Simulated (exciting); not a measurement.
## Y2CN2O2: the N K edge from the Bethe–Salpeter equation

Wanted: the near-edge spectrum and the bound core excitons at the N K edge of Y2CN2O2.

Calculated with exciting sodium; X-ray absorption, core-level Bethe-Salpeter equation, exchange and statically screened direct term, Tamm-Dancoff, all-electron LAPW+lo LDA.

### Step 1. Starting point

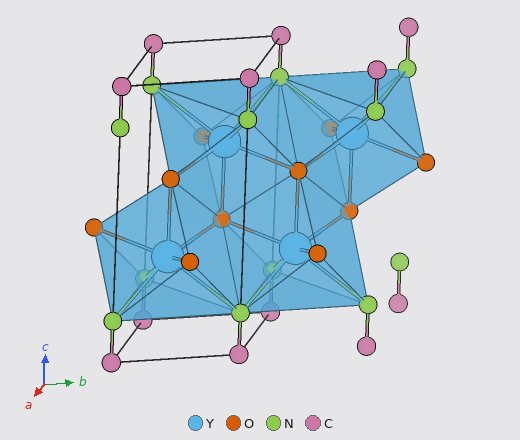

The starting structure, seen slightly off an axis (yttrium blue, oxygen orange, nitrogen green, carbon pink). 1×2×1 cells are drawn. Some periodic images of atoms are drawn too.

As a file:

```cif
data_structure
_symmetry_space_group_name_H-M 'P 1'
_symmetry_Int_Tables_number 1
_cell_length_a 3.6990
_cell_length_b 3.6990
_cell_length_c 8.1689
_cell_angle_alpha 90.000
_cell_angle_beta 90.000
_cell_angle_gamma 120.000
_cell_volume 96.80
loop_
_atom_site_label
_atom_site_type_symbol
_atom_site_fract_x
_atom_site_fract_y
_atom_site_fract_z
_atom_site_occupancy
Y1 Y 0.66667 0.33333 0.32248 1
Y2 Y 0.33333 0.66667 0.67752 1
O3 O 0.66667 0.33333 0.60334 1
O4 O 0.33333 0.66667 0.39666 1
N5 N 0.00000 0.00000 0.84985 1
N6 N 0.00000 0.00000 0.15015 1
C7 C 0.00000 0.00000 0.00000 1
```

Differences between curves are given as r.m.s. difference over r.m.s. height.

### Step 2. Ground state

The species files are the program's own, with muffin-tin radii set in the input.

File input.xml:

```
<input>
  <title>Y2CN2O2</title>
  <structure speciespath="." autormt="false" epslat="1.0e-5">
    <crystal>
      <basevect>6.9900763293 0.0000000000 0.0000000000</basevect>
      <basevect>-3.4950381646 6.0535836756 0.0000000000</basevect>
      <basevect>0.0000000000 0.0000000000 15.4368990958</basevect>
    </crystal>
    <species speciesfile="Y.xml" rmt="1.706">
      <atom coord="0.6666666667 0.3333333333 0.3224803200"/>
      <atom coord="0.3333333333 0.6666666667 0.6775196800"/>
    </species>
    <species speciesfile="O.xml" rmt="1.630">
      <atom coord="0.6666666667 0.3333333333 0.6033406700"/>
      <atom coord="0.3333333333 0.6666666667 0.3966593300"/>
    </species>
    <species speciesfile="N.xml" rmt="1.124">
      <atom coord="0.0000000000 0.0000000000 0.8498500600"/>
      <atom coord="0.0000000000 0.0000000000 0.1501499400"/>
    </species>
    <species speciesfile="C.xml" rmt="1.124">
      <atom coord="0.0000000000 0.0000000000 0.0000000000"/>
    </species>
  </structure>
  <groundstate do="fromscratch" xctype="LDA_PW" ngridk="5 5 2" rgkmax="6.5" gmaxvr="15" nempty="8" swidth="0.001" maxscl="100" epsengy="1e-5"/>
</input>
```

Run with:

```console
$ OMP_NUM_THREADS=1 mpirun -n 4 exciting
```

What it wrote:

```text
EXCITING SODIUM started
********************************************************************************
* Ground-state run starting from atomic densities                              *
********************************************************************************
+ Starting initialization                                                      +
 Lattice vectors (cartesian) :
      6.9900763293      0.0000000000      0.0000000000
     -3.4950381646      6.0535836756      0.0000000000
      0.0000000000      0.0000000000     15.4368990958
 Reciprocal lattice vectors (cartesian) :
      0.8988722027      0.5189641082     -0.0000000000
      0.0000000000      1.0379282164      0.0000000000
      0.0000000000     -0.0000000000      0.4070237985
 Unit cell volume                           :     653.2125698371
 Brillouin zone volume                      :       0.3797388858
 Species :    1 (Y)
     parameters loaded from                 :    Y.xml
     name                                   :    yttrium
     nuclear charge                         :     -39.00000000
     electronic charge                      :      39.00000000
     atomic mass                            :  162065.45020000
     muffin-tin radius                      :       1.70600000
     # of radial points in muffin-tin       :     400
     atomic positions (lattice) :
       1 :   0.66666667  0.33333333  0.32248032
       2 :   0.33333333  0.66666667  0.67751968
 Species :    2 (O)
     parameters loaded from                 :    O.xml
     name                                   :    oxygen
     nuclear charge                         :      -8.00000000
     electronic charge                      :       8.00000000
     atomic mass                            :   29165.12203000
     muffin-tin radius                      :       1.63000000
     # of radial points in muffin-tin       :     250
     atomic positions (lattice) :
       1 :   0.66666667  0.33333333  0.60334067
       2 :   0.33333333  0.66666667  0.39665933
 Species :    3 (N)
     parameters loaded from                 :    N.xml
     name                                   :    nitrogen
     nuclear charge                         :      -7.00000000
     electronic charge                      :       7.00000000
     atomic mass                            :   25532.72506000
     muffin-tin radius                      :       1.12400000
     # of radial points in muffin-tin       :     250
     atomic positions (lattice) :
       1 :   0.00000000  0.00000000  0.84985006
       2 :   0.00000000  0.00000000  0.15014994
 Species :    4 (C)
     parameters loaded from                 :    C.xml
     name                                   :    carbon
     nuclear charge                         :      -6.00000000
     electronic charge                      :       6.00000000
     atomic mass                            :   21894.16673000
     muffin-tin radius                      :       1.12400000
     # of radial points in muffin-tin       :     250
     atomic positions (lattice) :
       1 :   0.00000000  0.00000000  0.00000000
 Total number of atoms per unit cell        :       7
 Spin treatment                             :    spin-unpolarised
 Number of Bravais lattice symmetries       :      24
 Number of crystal symmetries               :      12
 k-point grid                               :       5    5    2
 Total number of k-points                   :      10
 k-point set is reduced with crystal symmetries
 R^MT_min * |G+k|_max (rgkmax)              :       6.50000000
 Species with R^MT_min                      :       3 (N)
 Maximum |G+k| for APW functions            :       5.78291815
 Maximum |G| for potential and density      :      15.00000000
 G-vector grid sizes                        :      36    36    75
 Total number of G-vectors                  :   37345
 Maximum angular momentum used for
     APW functions                          :       8
     computing H and O matrix elements      :       8
     potential and density                  :       8
     inner part of muffin-tin               :       2
 Total nuclear charge                       :    -114.00000000
 Total electronic charge                    :     114.00000000
 Total core charge                          :      66.00000000
 Total valence charge                       :      48.00000000
 Number of empty states                     :       8
 Total number of valence states             :      33
 Maximum Hamiltonian size                   :    2207
 Maximum number of plane-waves              :    2161
 Total number of local-orbitals             :      46
 Exchange-correlation type                  :       3
     Perdew-Wang, Phys. Rev. B 45, 13244 (1992)
 Smearing scheme                            :    Gaussian
 Smearing width                             :       0.00100000
 Using multisecant Broyden potential mixing
+ Ending initialization                                                        +
********************************************************************************
* Groundstate module started                                                   *
********************************************************************************
 Output level for this task is set to normal
+ Self-consistent loop started                                                 +
 Density and potential initialised from atomic data
+ SCF iteration number :    1                                                  +
 Total energy                               :     -7066.59840678
 _______________________________________________________________
 Fermi energy                               :         0.22947976
 Kinetic energy                             :      7268.59810566
 Coulomb energy                             :    -14088.02538468
 Exchange energy                            :      -237.47140591
 Correlation energy                         :        -9.69972184
 DOS at Fermi energy (states/Ha/cell)       :         0.00000000
 Electron charges :
     core                                   :        66.00000000
     core leakage                           :         0.00845799
     valence                                :        48.00000000
     interstitial                           :        17.08206182
     charge in muffin-tin spheres :
                  atom     1     Y          :        34.16974775
                  atom     2     Y          :        34.16974775
                  atom     3     O          :         7.91457965
                  atom     4     O          :         7.91457965
                  atom     5     N          :         4.69069129
                  atom     6     N          :         4.69069129
                  atom     7     C          :         3.36790079
     total charge in muffin-tins            :        96.91793818
     total charge                           :       114.00000000
 Estimated fundamental gap                  :         0.20763187
        valence-band maximum at    1      0.0000  0.0000  0.0000
     conduction-band minimum at    5      0.4000  0.2000  0.0000
[... further iterations ...]
| Convergence targets achieved. Performing final SCF iteration                 +
 Total energy                               :     -7060.50975181
 _______________________________________________________________
 Fermi energy                               :         0.28246908
 Kinetic energy                             :      7270.42189489
 Coulomb energy                             :    -14084.80568100
 Exchange energy                            :      -236.47257874
 Correlation energy                         :        -9.65338697
 DOS at Fermi energy (states/Ha/cell)       :         0.00000000
 Electron charges :
     core                                   :        66.00000000
     core leakage                           :         0.00841293
     valence                                :        48.00000000
     interstitial                           :        18.66711233
     charge in muffin-tin spheres :
                  atom     1     Y          :        34.34372958
                  atom     2     Y          :        34.34372958
                  atom     3     O          :         7.28642747
                  atom     4     O          :         7.28642747
                  atom     5     N          :         4.31788175
                  atom     6     N          :         4.31788175
                  atom     7     C          :         3.43681006
     total charge in muffin-tins            :        95.33288767
     total charge                           :       114.00000000
 Estimated fundamental gap                  :         0.13658256
        valence-band maximum at    1      0.0000  0.0000  0.0000
     conduction-band minimum at    1      0.0000  0.0000  0.0000
+ Self-consistent loop stopped                                                 +
 STATE.OUT is written
********************************************************************************
* Groundstate module stopped                                                   *
********************************************************************************
 Total time spent (seconds)                 :       673.33
- CAUTION! Warnings have been written in file WARNING.OUT !                    -
| EXCITING SODIUM stopped                                                      =
```

Run time: 11 min. Hardware: 4 MPI ranks of Arm Neoverse V1, shared host.

The warnings file holds hints only, no warning.

The mesh shows a gap of 3.72 eV. Core levels (Dirac, from the valence top):

```
atom  level  energy (eV)
   Y  2s1/2      -2299.0
   Y  2p1/2      -2099.6
   Y  2p3/2      -2023.0
   Y  3s1/2       -359.5
   Y  3p1/2       -286.1
   Y  3p3/2       -274.1
   Y  3d3/2       -144.4
   Y  3d5/2       -142.3
   O  1s1/2       -499.8
   N  1s1/2       -371.3
   C  1s1/2       -262.7
```

### Step 3. A richer basis for the empty states

Each species file gets more local orbitals, built from u and its energy derivative at 0.15 Ha and u at 0.9 Ha.

input.xml is that of step 2.

File SPECIES.xml, added lines:

```
<lo l="L">  <!-- L = 0, 1, 2 -->
  <wf matchingOrder="0" trialEnergy="0.1500" searchE="false"/>
  <wf matchingOrder="1" trialEnergy="0.1500" searchE="false"/>
  <wf matchingOrder="0" trialEnergy="0.9000" searchE="false"/>
</lo>
```

Run with:

```console
$ OMP_NUM_THREADS=1 mpirun -n 4 exciting
```

What it wrote:

```text
EXCITING SODIUM started
********************************************************************************
* Ground-state run starting from atomic densities                              *
********************************************************************************
+ Starting initialization                                                      +
[... lattice and species ...]
 Spin treatment                             :    spin-unpolarised
 Number of Bravais lattice symmetries       :      24
[...]
+ Self-consistent loop stopped                                                 +
 STATE.OUT is written
********************************************************************************
* Groundstate module stopped                                                   *
********************************************************************************
 Total time spent (seconds)                 :       771.45
- CAUTION! Warnings have been written in file WARNING.OUT !                    -
| EXCITING SODIUM stopped                                                      =
[key lines of the parts left out:]
Total energy                               :     -7060.51040805
Fermi energy                               :         0.28257837
```

It took 13 min on 4 MPI ranks.

Against the first ground state the total energy moves by -3 meV an atom and the gap by 0.00 eV.

[end of part 1 of 3]

[Banner, clock and machine lines of the logs are left out without a mark of their own.]

[Logs are printed without paths, hosts, clocks, repeated set-up lines and the standing remarks that a program may print on its own settings, such as how far it seeks lower states.]

[Hosts, paths, dates, database ids (printed as entryN), source tags and the programs' standing remarks are cut or masked in the printed files.]
